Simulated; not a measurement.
## Geometry relaxation, with input and output: CH5O2Si

- system: CH5O2Si, multiplicity 2, SMILES C[SiH]([O])O
- method: UKS PBE0-D4/def2-TZVP

The geometry: PBE-D4/def2-SVP start. Figures and captions count atoms from 1; the log counts them from 0 in places.

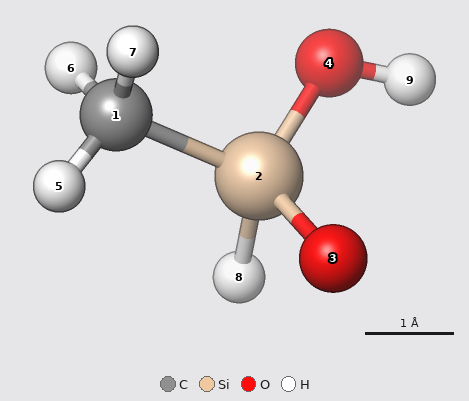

*The structure as given in the input (ball-and-stick view, seen at a tilt; atoms are numbered from 1 in the order of the input).*

Summary

```csv
quantity,value
outcome,converged
total energy,−13084.4174 eV
mean-field energy,−13084.2902 eV
dispersion energy,−0.1271 eV
⟨S²⟩,0.755
SCF solution under orbital rotations,stable
largest force (length of the vector) at the end,0.005 eV/Å
dipole moment,1.36 D
hardware,"4 threads of AMD EPYC, 23 GiB of memory available, shared host"
wall time,45 s (CPU time 2.7 min)
peak memory,0.59 GiB
```

The input
```yaml
crystal:
  periodic: [false, false, false]
  atoms:
    - {symbol: C, position_ang: [0.248219, 1.247832, -0.097562]}
    - {symbol: Si, position_ang: [-0.239049, -0.527142, 0.265117]}
    - {symbol: O, position_ang: [-0.021193, -1.041302, 1.822414]}
    - {symbol: O, position_ang: [0.440951, -1.441537, -0.962626]}
    - {symbol: H, position_ang: [-0.266726, 1.937060, 0.598678]}
    - {symbol: H, position_ang: [-0.022016, 1.503184, -1.141388]}
    - {symbol: H, position_ang: [1.343844, 1.367104, 0.020392]}
    - {symbol: H, position_ang: [-1.765147, -0.686774, 0.317929]}
    - {symbol: H, position_ang: [0.369717, -2.404725, -0.839952]}
basis:
  gaussian: {orbitals: def2-TZVP}
magnetization: {spin_polarized: true, initial_magnetization: 1}
hamiltonian: {xc: pbe0, dispersion: d4}
relax: {f_tol: 0.005, max_steps: 150}
```

Launched with:
```bash
dft run in.yaml --threads 4 --pin off --events-out ev --progress --plain --max-ram 10444MiB
```

The program's output
```
Functional definition: PBE0
  name "PBE0"
  cite "Adamo & Barone, J. Chem. Phys. 110, 6158 (1999) doi:10.1063/1.478522"
  cite "Perdew, Burke & Ernzerhof, Phys. Rev. Lett. 77, 3865 (1996) doi:10.1103/PhysRevLett.77.3865"
  parent pbe
  parameter a = 0.25
  parameter kappa = 0.804
  parameter beta = 0.06672455060314922
  exchange = (1 - a)*pbe_x(kappa = kappa, mu = beta*pi^2/3) + a*exact_x
  correlation = pbe_c(beta = beta)
970 factors; their error is unknown
mean field evaluation 1: about -13072.0831 eV, gradient 5.6e1 eV
mean field evaluation 2: about -13049.8317 eV, gradient 9.2e1 eV
mean field evaluation 4: about -13083.6620 eV, gradient 1.1e1 eV
mean field evaluation 8: about -13084.1823 eV, gradient 1.4e-1 eV
mean field evaluation 16: about -13084.2179 eV, gradient 4.1e-3 eV
mean field evaluation 32: about -13084.2179 eV, gradient 3.8e-5 eV
mean field -13084.21793878 eV, -480.8361404486 hartree, gradient 1.1e-5 eV, S^2 0.755741; 2 other end points of the search recorded, 0 dependent functions left out
the calculation of the forces begins
reference -13084.21796707 eV, -480.8361414883 hartree; 21, 20 occupied and 139, 140 virtual orbitals, 970 factors
relax step   1: F+E_penalty+E_count = -13084.34434712 eV  Δ(F+E_penalty+E_count) = +0.000e0 eV  max|allowed force component| = 1.021e0 eV/Å  Δτ_max = 0.0000 Å  (78 SCF iters, accepted)
these checks for a lower state are left out or cut short: starts, cluster_reference, orbital_swaps, neighbouring_geometries, increment
970 factors; their error is unknown
mean field -13084.27368060 eV, -480.8381889227 hartree, gradient 1.3e-5 eV, S^2 0.755224; 0 other end points of the search recorded, 0 dependent functions left out
the calculation of the forces begins
reference -13084.27370870 eV, -480.8381899555 hartree; 21, 20 occupied and 139, 140 virtual orbitals, 970 factors
relax step   2: F+E_penalty+E_count = -13084.40038329 eV  Δ(F+E_penalty+E_count) = -5.604e-2 eV  max|allowed force component| = 5.939e-1 eV/Å  Δτ_max = 0.0337 Å  (60 SCF iters, accepted)
these checks for a lower state are left out or cut short: starts, cluster_reference, orbital_swaps, neighbouring_geometries, increment
970 factors; their error is unknown
mean field -13084.28706784 eV, -480.8386808947 hartree, gradient 2.1e-5 eV, S^2 0.755011; 0 other end points of the search recorded, 0 dependent functions left out
the calculation of the forces begins
reference -13084.28709579 eV, -480.8386819219 hartree; 21, 20 occupied and 139, 140 virtual orbitals, 970 factors
relax step   3: F+E_penalty+E_count = -13084.41403757 eV  Δ(F+E_penalty+E_count) = -1.365e-2 eV  max|allowed force component| = 1.453e-1 eV/Å  Δτ_max = 0.0302 Å  (59 SCF iters, accepted)
these checks for a lower state are left out or cut short: starts, cluster_reference, orbital_swaps, neighbouring_geometries, increment
970 factors; their error is unknown
mean field evaluation 64: about -13084.2886 eV, gradient 1.4e-4 eV
mean field -13084.28860573 eV, -480.8387374111 hartree, gradient 2.2e-5 eV, S^2 0.754938; 0 other end points of the search recorded, 0 dependent functions left out
the calculation of the forces begins
reference -13084.28863368 eV, -480.8387384383 hartree; 21, 20 occupied and 139, 140 virtual orbitals, 970 factors
relax step   4: F+E_penalty+E_count = -13084.41566052 eV  Δ(F+E_penalty+E_count) = -1.623e-3 eV  max|allowed force component| = 5.889e-2 eV/Å  Δτ_max = 0.0112 Å  (59 SCF iters, accepted)
these checks for a lower state are left out or cut short: starts, cluster_reference, orbital_swaps, neighbouring_geometries, increment
970 factors; their error is unknown
mean field -13084.28885369 eV, -480.8387465235 hartree, gradient 1.6e-5 eV, S^2 0.754863; 0 other end points of the search recorded, 0 dependent functions left out
the calculation of the forces begins
reference -13084.28888164 eV, -480.8387475509 hartree; 21, 20 occupied and 139, 140 virtual orbitals, 970 factors
relax step   5: F+E_penalty+E_count = -13084.41591452 eV  Δ(F+E_penalty+E_count) = -2.540e-4 eV  max|allowed force component| = 1.584e-1 eV/Å  Δτ_max = 0.0319 Å  (58 SCF iters, accepted)
these checks for a lower state are left out or cut short: starts, cluster_reference, orbital_swaps, neighbouring_geometries, increment
970 factors; their error is unknown
mean field -13084.28835136 eV, -480.8387280632 hartree, gradient 3.2e-6 eV, S^2 0.754944; 0 other end points of the search recorded, 0 dependent functions left out
the calculation of the forces begins
reference -13084.28837930 eV, -480.8387290902 hartree; 21, 20 occupied and 139, 140 virtual orbitals, 970 factors
relax step   6: F+E_penalty+E_count = -13084.41545180 eV  Δ(F+E_penalty+E_count) = +4.627e-4 eV  max|allowed force component| = 2.609e-1 eV/Å  Δτ_max = 0.0432 Å  (58 SCF iters, rejected (line search))
these checks for a lower state are left out or cut short: starts, cluster_reference, orbital_swaps, neighbouring_geometries, increment
970 factors; their error is unknown
mean field evaluation 96: about -13084.2561 eV, gradient 6.3e-3 eV
mean field -13084.29013422 eV, -480.8387935824 hartree, gradient 1.5e-5 eV, S^2 0.754867; 0 other end points of the search recorded, 0 dependent functions left out
the calculation of the forces begins
reference -13084.29016219 eV, -480.8387946100 hartree; 21, 20 occupied and 139, 140 virtual orbitals, 970 factors
relax step   7: F+E_penalty+E_count = -13084.41726779 eV  Δ(F+E_penalty+E_count) = -1.353e-3 eV  max|allowed force component| = 3.176e-2 eV/Å  Δτ_max = 0.0211 Å  (55 SCF iters, accepted)
these checks for a lower state are left out or cut short: starts, cluster_reference, orbital_swaps, neighbouring_geometries, increment
970 factors; their error is unknown
mean field -13084.29019646 eV, -480.8387958693 hartree, gradient 1.1e-6 eV, S^2 0.754852; 0 other end points of the search recorded, 0 dependent functions left out
the calculation of the forces begins
reference -13084.29022441 eV, -480.8387968967 hartree; 21, 20 occupied and 139, 140 virtual orbitals, 970 factors
relax step   8: F+E_penalty+E_count = -13084.41730565 eV  Δ(F+E_penalty+E_count) = -3.786e-5 eV  max|allowed force component| = 2.577e-2 eV/Å  Δτ_max = 0.0090 Å  (61 SCF iters, accepted)
these checks for a lower state are left out or cut short: starts, cluster_reference, orbital_swaps, neighbouring_geometries, increment
970 factors; their error is unknown
mean field -13084.29021838 eV, -480.8387966748 hartree, gradient 1.7e-5 eV, S^2 0.754847; 0 other end points of the search recorded, 0 dependent functions left out
the calculation of the forces begins
reference -13084.29024633 eV, -480.8387977023 hartree; 21, 20 occupied and 139, 140 virtual orbitals, 970 factors
relax step   9: F+E_penalty+E_count = -13084.41733168 eV  Δ(F+E_penalty+E_count) = -2.604e-5 eV  max|allowed force component| = 4.248e-3 eV/Å  Δτ_max = 0.0032 Å  (44 SCF iters, accepted)
970 factors; their error is unknown
mean field evaluation 128: about -13072.2836 eV, gradient 5.6e1 eV
mean field evaluation 160: about -13084.1733 eV, gradient 5.0e-1 eV
```

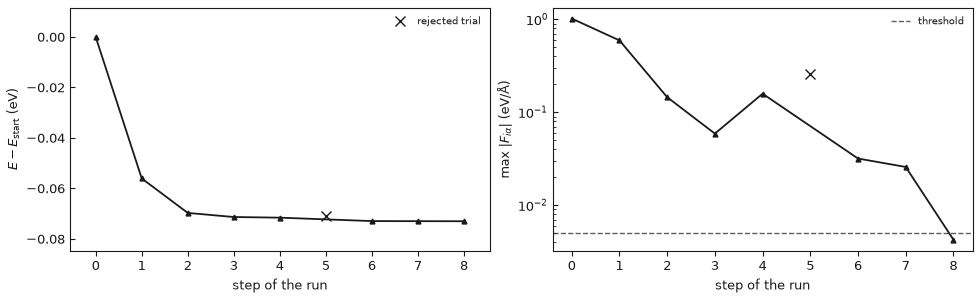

*Progress of the relaxation, step by step (the first geometry is step 0 here and step 1 in the log).*

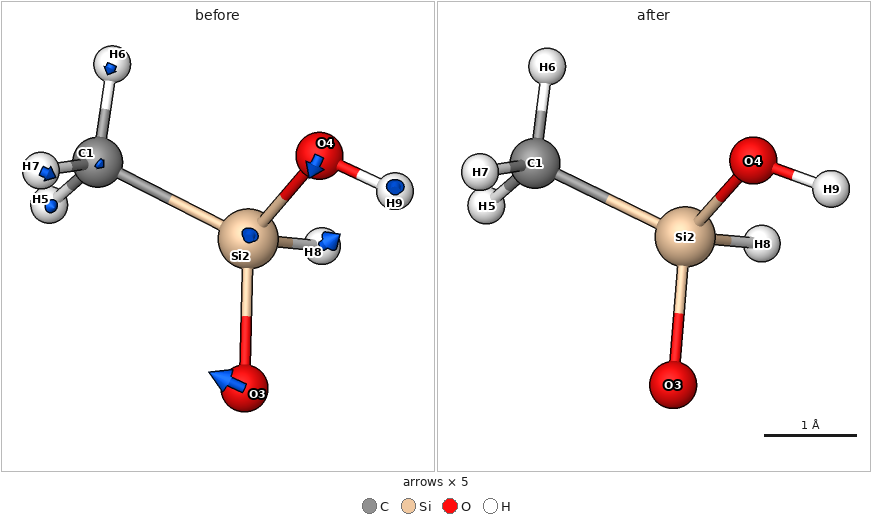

*Before (left) and after (right) the relaxation, at one scale (ball-and-stick view, seen at a tilt). The blue arrows give the displacements, magnified 5 times.*

Over 8 geometry steps the energy falls by 0.073 eV. The largest force component goes from 1 to 0.0042 eV/Å. The line search rejected the trial step at point 5 (counted from 0) and went back. O3 moves most after the best rigid fit: 0.090 Å. Largest moves by element: O 0.090 Å, H 0.060 Å, Si 0.040 Å, C 0.019 Å. Distances before and after: Si2–H8 1.535 → 1.498 Å, Si2–O4 1.675 → 1.638 Å, C1–Si2 1.876 → 1.852 Å, C1–H5 1.107 → 1.091 Å. Among the angles that change: C1–Si2–O3 116.2° → 112.2°, Si2–O4–H9 114.7° → 118.1°, C1–Si2–H8 111.3° → 114.5°. (Atoms are counted from 1 in the order of the input.)

```
mean field -13084.29021838 eV, -480.8387966748 hartree, gradient 1.7e-5 eV, S^2 0.754847; 3 other end points of the search recorded, 0 dependent functions left out
the calculation of the forces begins
reference -13084.29024633 eV, -480.8387977023 hartree; 21, 20 occupied and 139, 140 virtual orbitals, 970 factors
Total energy: -13084.41735964 eV, -480.8434690303 hartree
Atom 0 at     0.244356     1.230468    -0.090278 Å, force    -0.001295     0.001872     0.000435 eV/Å
Atom 1 at    -0.272069    -0.516141     0.245179 Å, force     0.002411    -0.000405    -0.004248 eV/Å
Atom 2 at     0.027694    -0.967482     1.805052 Å, force     0.000142    -0.000407     0.000438 eV/Å
Atom 3 at     0.447190    -1.433417    -0.906313 Å, force    -0.002543     0.002158     0.002664 eV/Å
Atom 4 at    -0.251138     1.915089     0.599469 Å, force    -0.000453     0.000834     0.000769 eV/Å
Atom 5 at    -0.014581     1.504557    -1.115110 Å, force    -0.000840    -0.000516    -0.000971 eV/Å
Atom 6 at     1.325009     1.334108     0.027468 Å, force     0.001506    -0.001757     0.000858 eV/Å
Atom 7 at    -1.754218    -0.729272     0.277110 Å, force     0.000416    -0.000137    -0.000040 eV/Å
Atom 8 at     0.336356    -2.384209    -0.859574 Å, force     0.000655    -0.001642     0.000095 eV/Å
Dipole moment:    -0.078558     0.034284    -0.270558 e Å
```

Trajectory as extended XYZ (Å, eV, eV/Å), 9 frames, from step=1 to step=9
```
9
Properties=species:S:1:pos:R:3:forces:R:3 step=1 energy=-13084.34435
C     0.2482    1.2478   -0.0976    0.1768  -0.0113   0.0826
Si   -0.2390   -0.5271    0.2651   -0.2528  -0.0889  -0.6025
O    -0.0212   -1.0413    1.8224    0.0870   0.1125  -0.4558
O     0.4410   -1.4415   -0.9626   -0.4070  -0.1797   1.0208
H    -0.2667    1.9371    0.5987    0.2474  -0.3223  -0.3391
H    -0.0220    1.5032   -1.1414    0.1208  -0.1386   0.5123
H     1.3438    1.3671    0.0204   -0.5190   0.0035  -0.0750
H    -1.7651   -0.6868    0.3179    0.4942  -0.0346  -0.0135
H     0.3697   -2.4047   -0.8400    0.0526   0.6594  -0.1297
9
Properties=species:S:1:pos:R:3:forces:R:3 step=2 energy=-13084.40038
C     0.2530    1.2379   -0.0943   -0.0281  -0.0694   0.0768
Si   -0.2676   -0.5168    0.2510    0.0984  -0.0820  -0.4303
O    -0.0103   -1.0181    1.8005    0.0677   0.0211  -0.1098
O     0.4347   -1.4259   -0.9473   -0.2706   0.0541   0.5939
H    -0.2477    1.9240    0.5968    0.0660  -0.0636  -0.1024
H    -0.0181    1.4968   -1.1240    0.0327  -0.0103   0.1258
H     1.3380    1.3528    0.0156   -0.1642  -0.0448  -0.0144
H    -1.7642   -0.7177    0.3103    0.1711   0.0271  -0.0424
H     0.3708   -2.3794   -0.8256    0.0270   0.1678  -0.0971
9
Properties=species:S:1:pos:R:3:forces:R:3 step=3 energy=-13084.41404
C     0.2460    1.2329   -0.0910   -0.0398  -0.0303   0.0125
Si   -0.2686   -0.5134    0.2416    0.0206   0.0107  -0.1154
O     0.0138   -1.0043    1.7887    0.0440  -0.0049   0.0434
O     0.4327   -1.4256   -0.9302   -0.0437   0.0277   0.1453
H    -0.2499    1.9200    0.5944   -0.0130   0.0160   0.0264
H    -0.0158    1.4999   -1.1159   -0.0008   0.0188  -0.0373
H     1.3249    1.3364    0.0241    0.0662   0.0135   0.0040
H    -1.7500   -0.7172    0.2913   -0.0578  -0.0035  -0.0081
H     0.3556   -2.3749   -0.8201    0.0244  -0.0480  -0.0709
9
Properties=species:S:1:pos:R:3:forces:R:3 step=4 energy=-13084.41566
C     0.2452    1.2318   -0.0910   -0.0085   0.0031  -0.0039
Si   -0.2721   -0.5138    0.2395   -0.0197   0.0246  -0.0257
O     0.0217   -0.9964    1.7886    0.0208   0.0003   0.0395
O     0.4341   -1.4273   -0.9239   -0.0141  -0.0359   0.0528
H    -0.2499    1.9176    0.5968   -0.0091   0.0120   0.0170
H    -0.0144    1.5043   -1.1157   -0.0019   0.0097  -0.0167
H     1.3254    1.3349    0.0253    0.0208   0.0006   0.0037
H    -1.7555   -0.7196    0.2872   -0.0092   0.0037  -0.0078
H     0.3541   -2.3777   -0.8239    0.0210  -0.0180  -0.0589
9
Properties=species:S:1:pos:R:3:forces:R:3 step=5 energy=-13084.41591
C     0.2429    1.2331   -0.0902    0.0297  -0.0038   0.0021
Si   -0.2755   -0.5120    0.2461    0.0095  -0.1584  -0.1093
O     0.0282   -0.9795    1.7997   -0.0054   0.0248   0.0331
O     0.4330   -1.4391   -0.9078    0.0172   0.1363   0.0101
H    -0.2469    1.9194    0.6018   -0.0065  -0.0044   0.0057
H    -0.0183    1.5097   -1.1136   -0.0054  -0.0049  -0.0077
H     1.3243    1.3320    0.0236    0.0061   0.0067  -0.0005
H    -1.7585   -0.7177    0.2754   -0.0077   0.0089   0.0244
H     0.3594   -2.3922   -0.8518   -0.0375  -0.0051   0.0422
9
Properties=species:S:1:pos:R:3:forces:R:3 step=6 energy=-13084.41545 accepted=F
C     0.2463    1.2308   -0.0892   -0.0062  -0.0590  -0.0016
Si   -0.2663   -0.5191    0.2512   -0.0603   0.0584  -0.0566
O     0.0181   -0.9494    1.8167    0.0353  -0.0365   0.0306
O     0.4467   -1.4377   -0.9012    0.0883   0.2609  -0.0156
H    -0.2495    1.9145    0.6006   -0.0083   0.0046   0.0047
H    -0.0156    1.5003   -1.1142   -0.0030   0.0063  -0.0069
H     1.3266    1.3378    0.0260    0.0124  -0.0028   0.0021
H    -1.7477   -0.7399    0.2754   -0.0104   0.0113   0.0078
H     0.3301   -2.3837   -0.8823   -0.0478  -0.2432   0.0355
9
Properties=species:S:1:pos:R:3:forces:R:3 step=7 energy=-13084.41727
C     0.2445    1.2297   -0.0906   -0.0068  -0.0047   0.0028
Si   -0.2727   -0.5168    0.2451   -0.0110   0.0318   0.0085
O     0.0251   -0.9668    1.8052    0.0067  -0.0096   0.0037
O     0.4455   -1.4319   -0.9075    0.0068  -0.0290  -0.0085
H    -0.2504    1.9140    0.5997    0.0013   0.0038   0.0011
H    -0.0155    1.5037   -1.1152    0.0023   0.0016  -0.0017
H     1.3253    1.3317    0.0267    0.0027   0.0030  -0.0011
H    -1.7553   -0.7264    0.2800   -0.0003  -0.0067  -0.0059
H     0.3421   -2.3836   -0.8603   -0.0018   0.0098   0.0011
9
Properties=species:S:1:pos:R:3:forces:R:3 step=8 energy=-13084.41731
C     0.2446    1.2310   -0.0901    0.0029   0.0040   0.0002
Si   -0.2705   -0.5156    0.2452   -0.0132  -0.0141   0.0004
O     0.0278   -0.9674    1.8052    0.0006   0.0020   0.0007
O     0.4478   -1.4341   -0.9057    0.0015  -0.0231  -0.0018
H    -0.2518    1.9149    0.5999    0.0012   0.0000  -0.0015
H    -0.0151    1.5043   -1.1150    0.0012   0.0020   0.0000
H     1.3252    1.3356    0.0277   -0.0012  -0.0001  -0.0008
H    -1.7527   -0.7301    0.2755    0.0021   0.0035   0.0036
H     0.3333   -2.3850   -0.8595    0.0049   0.0258  -0.0008
9
Properties=species:S:1:pos:R:3:forces:R:3 step=9 energy=-13084.41733
C     0.2444    1.2305   -0.0903   -0.0013   0.0019   0.0004
Si   -0.2721   -0.5161    0.2452    0.0024  -0.0004  -0.0042
O     0.0277   -0.9675    1.8051    0.0001  -0.0004   0.0004
O     0.4472   -1.4334   -0.9063   -0.0025   0.0022   0.0027
H    -0.2511    1.9151    0.5995   -0.0005   0.0008   0.0008
H    -0.0146    1.5046   -1.1151   -0.0008  -0.0005  -0.0010
H     1.3250    1.3341    0.0275    0.0015  -0.0018   0.0009
H    -1.7542   -0.7293    0.2771    0.0004  -0.0001   0.0000
H     0.3364   -2.3842   -0.8596    0.0007  -0.0016   0.0001
```

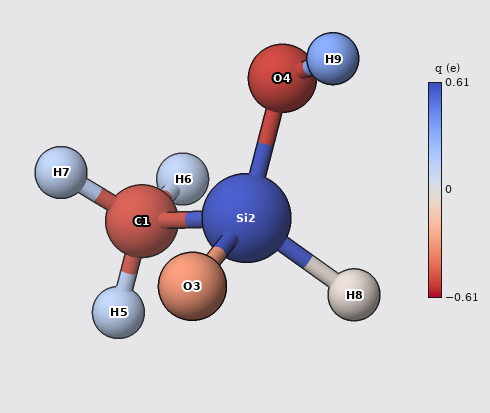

*Mulliken charges, as the colour of each atom (ball-and-stick view, seen at a tilt; atoms are numbered from 1 in the order of the input).*

By element: C −0.50, Si +0.58, O −0.52 to −0.30 and H −0.03 to +0.33 e.
